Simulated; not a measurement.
# MoS₂: energy over the lattice constants a and c, part 2 of 4

How does the energy of MoS₂ (P-3m1, No. 164; 6 atoms in the cell) change over two coordinates at once? A grid of runs gives the map.

DFT PBE+D3(BJ), scalar-relativistic, plane waves, PAW.

### Step 3. The relaxation

The input, input.yaml:

```yaml
crystal:
  lattice:
    - [3.184541456, 0.0, 0.0]
    - [-1.592270728, 2.7578938003, 0.0]
    - [0.0, 0.0, 21.67053472]
  atoms:
    - { symbol: Mo, position: [0.66666667, 0.33333333, 0.14883977] }
    - { symbol: Mo, position: [0.33333333, 0.66666667, 0.85116023] }
    - { symbol: S, position: [0.33333333, 0.66666667, 0.22037461] }
    - { symbol: S, position: [0.66666667, 0.33333333, 0.922749] }
    - { symbol: S, position: [0.33333333, 0.66666667, 0.077251] }
    - { symbol: S, position: [0.66666667, 0.33333333, 0.77962539] }
basis:
  ecutwfc: 420
kpoints:
  mp_grid: { grid: [12, 12, 2] }
hamiltonian:
  xc: pbe
  pseudopotentials: { kind: paw, paw: { folder: soft_1 } }
  dispersion: d3bj
scf:
  occupations: { method: gaussian, width: 0.02 }
output:
  forces: true
  stress: true
  eigenvalues: true
  write_density: true
  write_potential: true
  elf: true
  volumetric_format: npy
relax:
  adjacent_minimum: "off"
  f_tol: 0.005
  max_steps: 80
  cell: { stress_tol: 0.05 }
```

Command:

```
> dft run input.yaml --threads 4 --pin off --max-ram 8192MiB --backend cpu --events-out ev --progress --plain --runs-dir out
```

The log of the run:

```text
Warning: RAYON_NUM_THREADS=4 ignored (pool sized by the plan → 4); use --threads N
Engine: dft, aarch64-unknown-linux-gnu
Pseudopotentials: kind: paw
Pseudopotential: Mo, paw, valence charge 14, recommended cutoff 420 eV (normal), <dir>
Pseudopotential: S, paw, valence charge 6, recommended cutoff 420 eV (normal), <dir>
Functional definition: PBE
  parameter kappa = 0.804
  parameter beta = 0.06672455060314922
  exchange = pbe_x(kappa = kappa, mu = beta*pi^2/3)
  correlation = pbe_c(beta = beta)
Crystal: 6 atoms, lattice volume = 190.324 Å³
Basis set: ecut = 420 eV, 3721 PW (Γ), exchange–correlation on 48×48×300 points (8 copies of the dense FFT grid, shifted against one another)
Bands: 32, of which v1, the nominal top of the filled ones, is band 26 counted from 1 (25 counted from 0)
Symmetry: 12 space group operations
Space group: P-3m1 (ITA 164), of the structure as read, at distance tolerance 5.8e-5 Å
k-points: 38 of 288
Non-local potential: Mo, projectors of the file, l = 0: 3, l = 1: 2, l = 2: 2, l = 3: 1
Non-local potential: S, projectors of the file, l = 0: 2, l = 1: 2, l = 2: 1
PAW form: soft (Blöchl's): semilocal exchange-correlation on the pseudo side does not see the compensation charge
PAW one-centre angular grid: Mo, 590 points (default); XC on 64 Gauss nodes
PAW one-centre angular grid: S, 110 points (default); XC on 64 Gauss nodes
Initial density: superposition of atomic densities (neutral atoms: chi_scale 0, normalization atom)
Initial wavefunctions: pseudopotential atomic-orbital guess
Functional: x = pbe(κ = 0.804, μ = 0.2195149727645171), c = pbe(β = 0.06672455060314922)
SCF iter   1: F=—  HF=-13530.783069 eV  |F-HF|=—  |Δ(HF+E_count)|=         —  Δρ=6.70e-2  dr2=1.33e1  ethr=3.10e-3  ⟨swp⟩=10.7  Hψ=7397  notcnv=0
preconditioner: auto → none  [insulator: Δε(μ)=1.365 eV  Ē_g=8.606 eV  σ=0.020 eV  W_gap=1.00  n_scr=14 (ndim 8)  ℏωp=16.1 eV  f_vac=0.404  D(μ)=0.00/eV (n_scr^D=0)  ε∞_Penn≈4.5]
SCF iter   2: F=—  HF=-13534.228206 eV  |F-HF|=—  |Δ(HF+E_count)|=    3.45e0  Δρ=9.85e-2  dr2=5.18e1  ethr=3.10e-3  ⟨swp⟩=4.7  Hψ=3642  notcnv=0  defer=70  recentre
preconditioner: auto → LDOS  [insulator: Δε(μ)=0.044 eV  Ē_g=7.063 eV  σ=0.020 eV  W_gap=0.66  n_scr=14 (ndim 8)  ℏωp=16.1 eV  f_vac=0.409  D(μ)=2.22/eV (n_scr^D=10)  ε∞_Penn≈6.2  β→1.0]
SCF iter   3: F=—  HF=-13528.447904 eV  |F-HF|=—  |Δ(HF+E_count)|=    5.78e0  Δρ=3.33e-2  dr2=3.35e0  ethr=3.10e-3  ⟨swp⟩=4.4  Hψ=3607  notcnv=0  defer=50
SCF iter   4: F=—  HF=-13528.035095 eV  |F-HF|=—  |Δ(HF+E_count)|=   4.13e-1  Δρ=1.01e-2  dr2=2.35e0  ethr=3.10e-3  ⟨swp⟩=3.9  Hψ=2598  notcnv=0  defer=70
SCF iter   5: F=—  HF=-13527.861207 eV  |F-HF|=—  |Δ(HF+E_count)|=   1.74e-1  Δρ=6.12e-3  dr2=4.19e-1  ethr=3.10e-3  ⟨swp⟩=3.5  Hψ=2360  notcnv=0  defer=64
SCF iter   6: F=—  HF=-13527.826812 eV  |F-HF|=—  |Δ(HF+E_count)|=   3.44e-2  Δρ=1.69e-3  dr2=3.05e-2  ethr=8.05e-4  ⟨swp⟩=2.5  Hψ=1693  notcnv=0  defer=61
SCF iter   7: F=—  HF=-13527.823906 eV  |F-HF|=—  |Δ(HF+E_count)|=   2.91e-3  Δρ=3.29e-4  dr2=2.02e-4  ethr=5.87e-5  ⟨swp⟩=3.3  Hψ=2047  notcnv=0  defer=62
SCF iter   8: F=—  HF=-13527.824127 eV  |F-HF|=—  |Δ(HF+E_count)|=   2.20e-4  Δρ=1.90e-4  dr2=1.57e-4  ethr=3.88e-7  ⟨swp⟩=3.4  Hψ=2750  notcnv=0  defer=58
SCF iter   9: F=—  HF=-13527.824119 eV  |F-HF|=—  |Δ(HF+E_count)|=   7.17e-6  Δρ=5.46e-5  dr2=9.27e-6  ethr=3.02e-7  ⟨swp⟩=2.3  Hψ=2076  notcnv=0  defer=58
SCF iter  10: F=—  HF=-13527.824015 eV  |F-HF|=—  |Δ(HF+E_count)|=   1.05e-4  Δρ=2.49e-5  dr2=3.13e-6  ethr=1.78e-8  ⟨swp⟩=2.5  Hψ=2120  notcnv=0  defer=58
SCF iter  11: F=—  HF=-13527.824015 eV  |F-HF|=—  |Δ(HF+E_count)|=   1.81e-7  Δρ=4.77e-6  dr2=1.32e-7  ethr=6.02e-9  ⟨swp⟩=2.7  Hψ=1963  notcnv=0  defer=58
SCF iter  12: F=-13527.824015 eV  HF=-13527.824015 eV  |F-HF|=8.67e-9  |Δ(HF+E_count)|=   4.33e-9  Δρ=1.26e-6  dr2=1.03e-8  ethr=1.92e-10  ⟨swp⟩=19.8  Hψ=10937  notcnv=0
SCF 1 converged in 12 iterations: F = -13527.824015 eV  dr2 = 1.03e-8
relax step   1: F+E_penalty+E_count = -13527.82401461 eV  Δ(F+E_penalty+E_count) = +0.000e0 eV  max|allowed force component| = 1.780e-1 eV/Å  Δτ_max = 0.0000 Å  P = -0.888 GPa  Ω = 190.324 Å³  (12 SCF iters, dr2 threshold 1.00e-7 eV, accepted)
[... from here on, the SCF cycles and remarks between the steps are left out ...]
relax step   2: F+E_penalty+E_count = -13527.83137112 eV  Δ(F+E_penalty+E_count) = -7.357e-3 eV  max|allowed force component| = 3.398e-1 eV/Å  Δτ_max = 0.1922 Å  P = +0.427 GPa  Ω = 178.651 Å³  energy of the carried Pulay correction = +1.233e-3 eV  (9 SCF iters, dr2 threshold 6.00e-7 eV, accepted)
relax step   3: F+E_penalty+E_count = -13527.87382358 eV  Δ(F+E_penalty+E_count) = -4.245e-2 eV  max|allowed force component| = 8.264e-2 eV/Å  Δτ_max = 0.0990 Å  P = -0.215 GPa  Ω = 184.026 Å³  energy of the carried Pulay correction = +6.558e-4 eV  (8 SCF iters, dr2 threshold 6.00e-7 eV, accepted)
relax step   4: F+E_penalty+E_count = -13527.87426651 eV  Δ(F+E_penalty+E_count) = -4.429e-4 eV  max|allowed force component| = 1.644e-1 eV/Å  Δτ_max = 0.0440 Å  P = +0.372 GPa  Ω = 184.354 Å³  energy of the carried Pulay correction = +6.212e-4 eV  (8 SCF iters, dr2 threshold 4.27e-7 eV, accepted)
relax step   5: F+E_penalty+E_count = -13527.87605549 eV  Δ(F+E_penalty+E_count) = -1.789e-3 eV  max|allowed force component| = 1.119e-2 eV/Å  Δτ_max = 0.0170 Å  P = -0.087 GPa  Ω = 184.107 Å³  energy of the carried Pulay correction = +6.473e-4 eV  (7 SCF iters, dr2 threshold 6.00e-7 eV, accepted)
relax step   6: F+E_penalty+E_count = -13527.87634633 eV  Δ(F+E_penalty+E_count) = -2.908e-4 eV  max|allowed force component| = 4.882e-3 eV/Å  Δτ_max = 0.0134 Å  P = +0.006 GPa  Ω = 183.153 Å³  energy of the carried Pulay correction = +7.485e-4 eV  (8 SCF iters, dr2 threshold 2.54e-8 eV, accepted)
relax step   7: F+E_penalty+E_count = -13527.87665158 eV  Δ(F+E_penalty+E_count) = -3.052e-4 eV  max|allowed force component| = 1.775e-2 eV/Å  Δτ_max = 0.0281 Å  P = +0.067 GPa  Ω = 181.834 Å³  energy of the carried Pulay correction = +8.893e-4 eV  (11 SCF iters, accepted)
relax step   8: F+E_penalty+E_count = -13527.87752993 eV  Δ(F+E_penalty+E_count) = -8.784e-4 eV  max|allowed force component| = 7.382e-2 eV/Å  Δτ_max = 0.1185 Å  P = +0.280 GPa  Ω = 176.804 Å³  energy of the carried Pulay correction = +1.436e-3 eV  (11 SCF iters, dr2 threshold 1.97e-8 eV, accepted)
relax step   9: F+E_penalty+E_count = -13527.87796179 eV  Δ(F+E_penalty+E_count) = -4.319e-4 eV  max|allowed force component| = 5.407e-2 eV/Å  Δτ_max = 0.0155 Å  P = +0.205 GPa  Ω = 176.436 Å³  energy of the carried Pulay correction = +1.476e-3 eV  (7 SCF iters, dr2 threshold 3.41e-7 eV, accepted)
relax step  10: F+E_penalty+E_count = -13527.88031862 eV  Δ(F+E_penalty+E_count) = -2.357e-3 eV  max|allowed force component| = 7.016e-2 eV/Å  Δτ_max = 0.1951 Å  P = +0.196 GPa  Ω = 169.798 Å³  energy of the carried Pulay correction = +2.222e-3 eV  (11 SCF iters, dr2 threshold 1.83e-7 eV, accepted)
relax step  11: F+E_penalty+E_count = -13527.88288308 eV  Δ(F+E_penalty+E_count) = -2.564e-3 eV  max|allowed force component| = 6.690e-2 eV/Å  Δτ_max = 0.1949 Å  P = +0.213 GPa  Ω = 163.433 Å³  energy of the carried Pulay correction = +2.964e-3 eV  (11 SCF iters, dr2 threshold 3.08e-7 eV, accepted)
relax step  12: F+E_penalty+E_count = -13527.88601486 eV  Δ(F+E_penalty+E_count) = -3.132e-3 eV  max|allowed force component| = 1.430e-2 eV/Å  Δτ_max = 0.1923 Å  P = -0.102 GPa  Ω = 158.597 Å³  energy of the carried Pulay correction = +3.546e-3 eV  (10 SCF iters, dr2 threshold 4.08e-7 eV, accepted)
relax step  13: F+E_penalty+E_count = -13527.88639988 eV  Δ(F+E_penalty+E_count) = -3.850e-4 eV  max|allowed force component| = 1.483e-1 eV/Å  Δτ_max = 0.1951 Å  P = +0.712 GPa  Ω = 150.298 Å³  energy of the carried Pulay correction = +4.582e-3 eV  (11 SCF iters, dr2 threshold 3.25e-8 eV, rejected (line search))
relax step  14: F+E_penalty+E_count = -13527.88806712 eV  Δ(F+E_penalty+E_count) = -2.052e-3 eV  max|allowed force component| = 1.049e-2 eV/Å  Δτ_max = 0.0929 Å  P = -0.021 GPa  Ω = 155.297 Å³  energy of the carried Pulay correction = +3.952e-3 eV  (13 SCF iters, accepted)
relax step  15: F+E_penalty+E_count = -13527.88922257 eV  Δ(F+E_penalty+E_count) = -1.155e-3 eV  max|allowed force component| = 9.761e-2 eV/Å  Δτ_max = 0.0977 Å  P = +0.193 GPa  Ω = 152.567 Å³  energy of the carried Pulay correction = +4.294e-3 eV  (11 SCF iters, dr2 threshold 3.26e-8 eV, accepted)
relax step  16: F+E_penalty+E_count = -13527.89311848 eV  Δ(F+E_penalty+E_count) = -3.896e-3 eV  max|allowed force component| = 6.832e-2 eV/Å  Δτ_max = 0.1466 Å  P = +0.296 GPa  Ω = 148.090 Å³  energy of the carried Pulay correction = +4.867e-3 eV  (10 SCF iters, dr2 threshold 6.00e-7 eV, accepted)
relax step  17: F+E_penalty+E_count = -13527.89859260 eV  Δ(F+E_penalty+E_count) = -5.474e-3 eV  max|allowed force component| = 8.211e-2 eV/Å  Δτ_max = 0.1940 Å  P = +0.241 GPa  Ω = 143.186 Å³  energy of the carried Pulay correction = +5.512e-3 eV  (8 SCF iters, dr2 threshold 4.84e-7 eV, accepted)
relax step  18: F+E_penalty+E_count = -13527.90431231 eV  Δ(F+E_penalty+E_count) = -5.720e-3 eV  max|allowed force component| = 1.402e-1 eV/Å  Δτ_max = 0.1929 Å  P = +0.570 GPa  Ω = 138.491 Å³  energy of the carried Pulay correction = +6.148e-3 eV  (10 SCF iters, dr2 threshold 4.83e-7 eV, accepted)
relax step  19: F+E_penalty+E_count = -13527.91336864 eV  Δ(F+E_penalty+E_count) = -9.056e-3 eV  max|allowed force component| = 6.093e-2 eV/Å  Δτ_max = 0.1944 Å  P = -0.471 GPa  Ω = 135.605 Å³  energy of the carried Pulay correction = +6.548e-3 eV  (10 SCF iters, dr2 threshold 6.00e-7 eV, accepted)
relax step  20: F+E_penalty+E_count = -13527.92268313 eV  Δ(F+E_penalty+E_count) = -9.314e-3 eV  max|allowed force component| = 1.691e-1 eV/Å  Δτ_max = 0.1950 Å  P = +0.865 GPa  Ω = 129.406 Å³  energy of the carried Pulay correction = +7.432e-3 eV  (9 SCF iters, dr2 threshold 6.00e-7 eV, accepted)
relax step  21: F+E_penalty+E_count = -13527.93866514 eV  Δ(F+E_penalty+E_count) = -1.598e-2 eV  max|allowed force component| = 1.024e-1 eV/Å  Δτ_max = 0.1938 Å  P = +0.544 GPa  Ω = 126.644 Å³  energy of the carried Pulay correction = +7.837e-3 eV  (8 SCF iters, dr2 threshold 6.00e-7 eV, accepted)
relax step  22: F+E_penalty+E_count = -13527.95649610 eV  Δ(F+E_penalty+E_count) = -1.783e-2 eV  max|allowed force component| = 1.847e-1 eV/Å  Δτ_max = 0.1960 Å  P = +0.151 GPa  Ω = 122.417 Å³  energy of the carried Pulay correction = +8.470e-3 eV  (8 SCF iters, dr2 threshold 6.00e-7 eV, accepted)
relax step  23: F+E_penalty+E_count = -13527.98116975 eV  Δ(F+E_penalty+E_count) = -2.467e-2 eV  max|allowed force component| = 9.820e-2 eV/Å  Δτ_max = 0.1965 Å  P = +0.083 GPa  Ω = 118.654 Å³  energy of the carried Pulay correction = +9.048e-3 eV  (8 SCF iters, dr2 threshold 6.00e-7 eV, accepted)
relax step  24: F+E_penalty+E_count = -13528.01214748 eV  Δ(F+E_penalty+E_count) = -3.098e-2 eV  max|allowed force component| = 2.293e-1 eV/Å  Δτ_max = 0.1964 Å  P = +0.342 GPa  Ω = 115.952 Å³  energy of the carried Pulay correction = +9.471e-3 eV  (8 SCF iters, dr2 threshold 6.00e-7 eV, accepted)
relax step  25: F+E_penalty+E_count = -13528.04763603 eV  Δ(F+E_penalty+E_count) = -3.549e-2 eV  max|allowed force component| = 8.541e-2 eV/Å  Δτ_max = 0.1967 Å  P = -0.386 GPa  Ω = 112.441 Å³  energy of the carried Pulay correction = +1.003e-2 eV  (8 SCF iters, dr2 threshold 6.00e-7 eV, accepted)
relax step  26: F+E_penalty+E_count = -13528.08375584 eV  Δ(F+E_penalty+E_count) = -3.612e-2 eV  max|allowed force component| = 3.272e-1 eV/Å  Δτ_max = 0.1951 Å  P = +1.574 GPa  Ω = 108.175 Å³  energy of the carried Pulay correction = +1.073e-2 eV  (8 SCF iters, dr2 threshold 4.56e-7 eV, accepted)
relax step  27: F+E_penalty+E_count = -13528.12858391 eV  Δ(F+E_penalty+E_count) = -4.483e-2 eV  max|allowed force component| = 1.303e-1 eV/Å  Δτ_max = 0.1944 Å  P = -0.881 GPa  Ω = 107.716 Å³  energy of the carried Pulay correction = +1.081e-2 eV  (8 SCF iters, dr2 threshold 6.00e-7 eV, accepted)
relax step  28: F+E_penalty+E_count = -13528.15882039 eV  Δ(F+E_penalty+E_count) = -3.024e-2 eV  max|allowed force component| = 1.527e-1 eV/Å  Δτ_max = 0.1953 Å  P = +0.608 GPa  Ω = 103.715 Å³  energy of the carried Pulay correction = +1.148e-2 eV  (6 SCF iters, dr2 threshold 6.00e-7 eV, accepted)
relax step  29: F+E_penalty+E_count = -13528.16690086 eV  Δ(F+E_penalty+E_count) = -8.080e-3 eV  max|allowed force component| = 1.358e-1 eV/Å  Δτ_max = 0.1950 Å  P = -0.070 GPa  Ω = 102.946 Å³  energy of the carried Pulay correction = +1.162e-2 eV  (6 SCF iters, dr2 threshold 6.00e-7 eV, accepted)
relax step  30: F+E_penalty+E_count = -13528.17040986 eV  Δ(F+E_penalty+E_count) = -3.509e-3 eV  max|allowed force component| = 7.796e-3 eV/Å  Δτ_max = 0.0624 Å  P = +0.035 GPa  Ω = 103.909 Å³  energy of the carried Pulay correction = +1.145e-2 eV  (6 SCF iters, dr2 threshold 6.00e-7 eV, accepted)
relax step  31: F+E_penalty+E_count = -13528.17047669 eV  Δ(F+E_penalty+E_count) = -6.682e-5 eV  max|allowed force component| = 1.433e-3 eV/Å  Δτ_max = 0.0075 Å  P = -0.001 GPa  Ω = 103.898 Å³  energy of the carried Pulay correction = +1.145e-2 eV  (6 SCF iters, dr2 threshold 3.80e-9 eV, accepted)
relax step  32: F+E_penalty+E_count = -13528.16721368 eV  Δ(F+E_penalty+E_count) = +3.263e-3 eV  max|allowed force component| = 1.977e-3 eV/Å  Δτ_max = 0.0000 Å  P = -0.006 GPa  Ω = 103.898 Å³  stress off target by 1.72e-2 GPa  SCF on the basis re-selected at this cell (its energy is not comparable with the rows above)  (6 SCF iters)
basis re-selected at this cell: Δ(F+E_penalty+E_count) = +3.263e-3 eV, ΔP = -0.006 GPa vs the last step (what re-selecting the basis moved, of the pressure what is left beyond the Pulay correction that the steps carried, after the strain that the cell walked since its last selection, with what the two solves' SCF thresholds leave and, on support functions, any second-order correction that the steps lacked; it is no measure of the basis error at this ecutwfc). The dense FFT grid was sized anew with the basis: this SCF ran on 24×24×81 points, the steps before it on 24×24×150, so part of this shift can come from that change (see relax.cell in the input reference). This SCF's stress stands 1.72e-2 GPa from its target on what of the cell is left free (relax.cell.stress_tol is 5.00e-2 GPa) and its largest allowed force component is 1.98e-3 eV/Å (relax.f_tol is 5.00e-3 eV/Å): within both
SCF converged after 6 iterations
Free energy (F): -13528.167214 eV
Harris-Foulkes:  -13528.167214 eV  (|F-HF|=1.82e-12)
Internal energy: -13528.167214 eV  (E = F + TS)
E sigma→0 (E₀):  -13528.167214 eV
Fermi energy:    11.848089 eV
--- Per-component energies (eV) ---
  E_band       = -287.419888
  E_kinetic    = 1270.794468
  E_local      = -3756.100179  (includes V_loc(G=0)·N_el)
  E_nonlocal   = 433.917833
  E_hartree    = 1446.984887
  E_xc         = -709.869243
  E_vxc        = -772.828031  (∫ρ·V_xc dr)
  E_paw        = -8857.323013  (= ΣΔE_a)
  E_vpaw       = -357.173834  (= ΣTr[D̂ρ^β])
  E_aug_tail   = 0.000091  (compensation charges beyond the density's cutoff)
  E_ewald      = -3353.947722
  E_disp       = -2.624335  (pairwise vdW)
  E_smearing   = -0.000000  (= −TS)
  E_closure    = 0.000000  (closes the sum)
  Σ components = -13528.167214   (vs F -13528.167214, Δ=0.00e0)
--- Forces (eV/Å), atoms counted from 1 ---
  atom   1  Mo     0.00000000    -0.00000000    -0.00128386
  atom   2  Mo     0.00000000     0.00000000     0.00128386
  atom   3  S     -0.00000000    -0.00000000    -0.00069121
  atom   4  S      0.00000000     0.00000000     0.00197732
  atom   5  S     -0.00000000    -0.00000000    -0.00197732
  atom   6  S      0.00000000     0.00000000     0.00069121
  max |Σ_I F_I| component: 6.94e-18 eV/Å
--- Stress (GPa, compression-positive) ---
       -0.001121       0.000000      -0.000000
        0.000000      -0.001121       0.000000
       -0.000000       0.000000      -0.017165
  P = ⅓ Tr σ = -0.0065 GPa (-0.065 kbar)
--- Band table (eV; the first three rows and the last of 38) ---
  k-point 0: bands = ["-50.0981", "-50.0981", "-24.2556", "-24.2555", "-24.0114", "-24.0114", "-24.0114", "-24.0114", "-3.6751", "-3.3330", "-2.4749", "-1.9195", "4.3799", "5.5823", "7.7510", "8.1267", "8.1267", "8.1437", "8.1437", "9.2339", "9.2339", "9.2944", "9.2944", "10.1723", "10.3455", "11.4547", "13.5378", "13.5378", "13.5732", "13.5732", "13.6789", "13.6789"]
[... 3 lines left out ...]
--- Relaxed structure (31 steps of the walk, 30 accepted, 1 SCFs on fresh bases) ---
  F+E_penalty+E_count = -13528.16721368 eV   max|allowed force component| = 1.977e-3 eV/Å   (the final SCF, on the basis selected at the relaxed cell)
  cell:  # Å, volume = 103.8977 Å³
    - [3.14934793193358, 4.407136128007542e-33, 8.174526689046245e-34]
    - [-1.57467396596679, 2.727415314410466, 4.823835065663996e-33]
    - [5.562696133247175e-33, 4.111558011530521e-32, 12.09578541591176]
  atoms:
    - { symbol: Mo, position: [0.6666666666666665, 0.33333333333333326, 0.2501439769280577] }
    - { symbol: Mo, position: [0.33333333333333326, 0.6666666666666665, 0.7498560230719421] }
    - { symbol: S, position: [0.33333333333333326, 0.6666666666666665, 0.3795985158953185] }
    - { symbol: S, position: [0.6666666666666665, 0.33333333333333326, 0.8793132861084277] }
    - { symbol: S, position: [0.33333333333333326, 0.6666666666666665, 0.12068671389157193] }
    - { symbol: S, position: [0.6666666666666665, 0.33333333333333326, 0.620401484104682] }
```

It took 2.4 min on 4 threads of Arm Neoverse V1, shared host; peak memory 0.63 GiB.

The steps of the relaxation:

```csv
step,energy from step 1 (eV/cell),largest force component (eV/Å),pressure (GPa),volume (Å³)
1,0.0000,0.1780,-0.89,190.32
2,-0.0074,0.3398,0.43,178.65
3,-0.0498,0.0826,-0.21,184.03
4,-0.0503,0.1644,0.37,184.35
5,-0.0520,0.0112,-0.09,184.11
6,-0.0523,0.0049,0.01,183.15
7,-0.0526,0.0178,0.07,181.83
8,-0.0535,0.0738,0.28,176.80
9,-0.0539,0.0541,0.21,176.44
10,-0.0563,0.0702,0.20,169.80
11,-0.0589,0.0669,0.21,163.43
12,-0.0620,0.0143,-0.10,158.60
13,-0.0624,0.1483,0.71,150.30
14,-0.0641,0.0105,-0.02,155.30
15,-0.0652,0.0976,0.19,152.57
16,-0.0691,0.0683,0.30,148.09
17,-0.0746,0.0821,0.24,143.19
18,-0.0803,0.1402,0.57,138.49
19,-0.0894,0.0609,-0.47,135.61
20,-0.0987,0.1691,0.86,129.41
21,-0.1146,0.1024,0.54,126.64
22,-0.1325,0.1847,0.15,122.42
23,-0.1572,0.0982,0.08,118.65
24,-0.1881,0.2293,0.34,115.95
25,-0.2236,0.0854,-0.39,112.44
26,-0.2597,0.3272,1.57,108.18
27,-0.3046,0.1303,-0.88,107.72
28,-0.3348,0.1527,0.61,103.71
29,-0.3429,0.1358,-0.07,102.95
30,-0.3464,0.0078,0.04,103.91
31,-0.3465,0.0014,0.00,103.90
32,-0.3432,0.0020,-0.01,103.90
```

Step 1 is the start. Step 32 repeats the geometry before it on a plane-wave basis chosen anew for that cell, so its energy need not be comparable with the rows above. Step 13 was tried and not accepted.

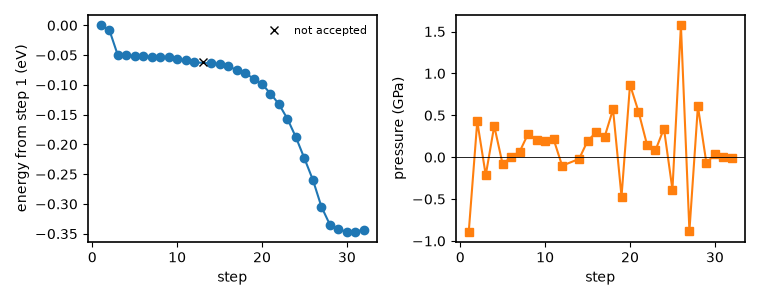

Energy and pressure along the relaxation.

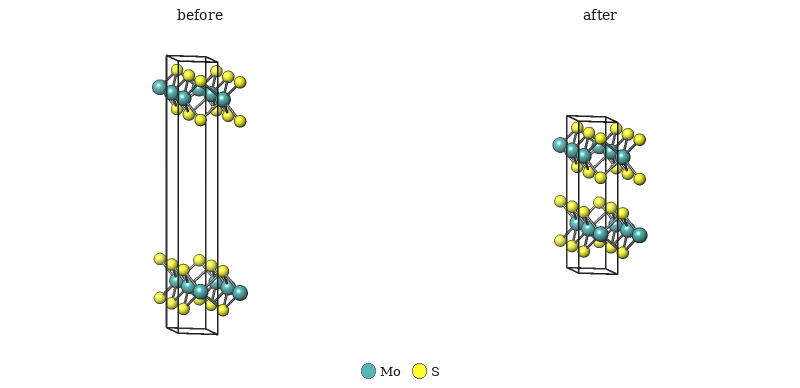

Before and after, at one scale.

|  | before | after | change |
| --- | --- | --- | --- |
| a (Å) | 3.185 | 3.149 | -1.1 % |
| b (Å) | 3.185 | 3.149 | -1.1 % |
| c (Å) | 21.671 | 12.096 | -44.2 % |
| volume (Å³/atom) | 31.72 | 17.32 | -45.4 % |
| shortest distance (Å) | 2.405 | 2.400 | -0.2 % |
| space group (0.01 Å) | P-3m1 | P6_3/mmc | changed |

The run keeps the 12 symmetry operations of the start, so it could not have lowered the symmetry.

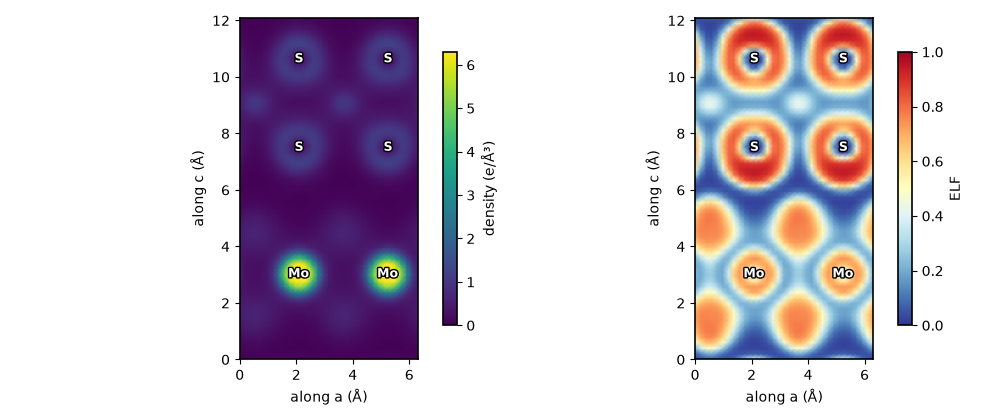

Density (left) and ELF (right) in a lattice plane of the grid's cell (edges 3.15 and 12.10 Å, at 0.333 of the third edge), which holds Mo and S. Only atoms in the plane are labelled; the density scale stops at 6.30 e/Å³. Both are smooth fields of the valence electrons: close to the nuclei they are not physical.

Maxima of ELF outside the ion cores: 0.95 beside S, off the lines to its neighbours, 0.9 Å from S; 0.86 on the S–Mo line, 0.8 Å from S; 0.46 between the atoms, 1.8 Å from Mo.

(Part 2 of 4 ends here.)
